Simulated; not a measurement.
# Formation energy of O_i in SiO₂

An O interstitial, placed in a void with 8 neighbours (O_i) in SiO₂ (P3₂21), in a supercell of 72 atoms. The energies are PBEsol results of an electronic-structure code. Formation energies are given with chemical potentials of the pure elements. For O this is the O-rich limit, where the defect costs the least; under Si-rich conditions every energy is 4.27 eV higher. The solid line is the lowest formation energy, dotted lines continue each charge state, and the slope is the charge.

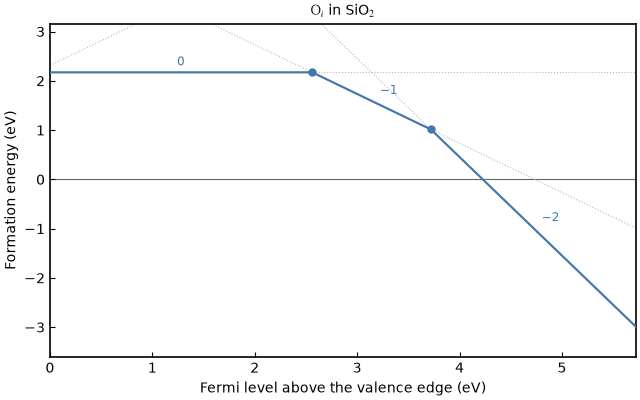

From the valence edge to the conduction edge the lowest charge state goes 0 → −1 → −2. The transition levels are ε(0/−1) = 2.56 eV and ε(−1/−2) = 3.72 eV, counted from the valence edge. ε(+1/0) lies less than 0.2 eV outside the gap, too little to rule it out inside. The formation energy is negative above about 4.2 eV; the crystal would take up the defect until the Fermi level leaves that range.

Charge states from +1 to −2 were run. Only this site was run; in some charge states another one may be lower. The corrections for finite cell size reach 1.25 eV. PBEsol gives a gap of 5.72 eV, probably less than the measured one, and it can misplace deep levels by an eV or more.

Unless a measurement is named, the values are calculated.

Wall times in the study that this comes from, which may hold more runs than are used here, all on 4 threads of Arm Neoverse V2, shared host:

| run | level | formula | atoms | charge | k-mesh | cutoff | runs | wall time |
| --- | --- | --- | --- | --- | --- | --- | --- | --- |
| relaxation of atoms | PBEsol | Si24O49 | 73 | -2 to 0 | 1×1×1 | 420 eV | 2 | 1.8 to 4.5 min each |
| relaxation of atoms | PBEsol, spin-polarised | Si24O49 | 73 | -2 to +1 | 1×1×1 | 420 eV | 4 | 5.4 to 9 min each |
| relaxation of atoms | PBEsol | SiO2 | 18 | 0 | 2×2×1 | 420 eV | 1 | 5 s |
| SCF and bands | PBEsol | SiO2 | 9 | 0 | 7×7×5 | 420 eV | 2 | 14 s each |
| SCF, from a saved state | PBEsol | Si24O49 | 73 | -2 to 0 | 2×2×2 | 420 eV | 6 | 74 s to 2.4 min each |
| SCF and fields at the nuclei, from a saved state | PBEsol, spin-polarised | Si24O49 | 73 | -2 to +1 | 2×2×2 | 420 eV | 4 | 2.5 to 2.8 min each |
| SCF | PBEsol | SiO2 | 18 | 0 | 4×4×2 | 420 eV | 1 | 8.3 s |
| place-levels (post-processing) | PBEsol | Si24O49 | 73 | 0 | – | – | 1 | 0.6 s |

Each time is that of one step. Some steps read the files of earlier runs, which need not all be listed here.
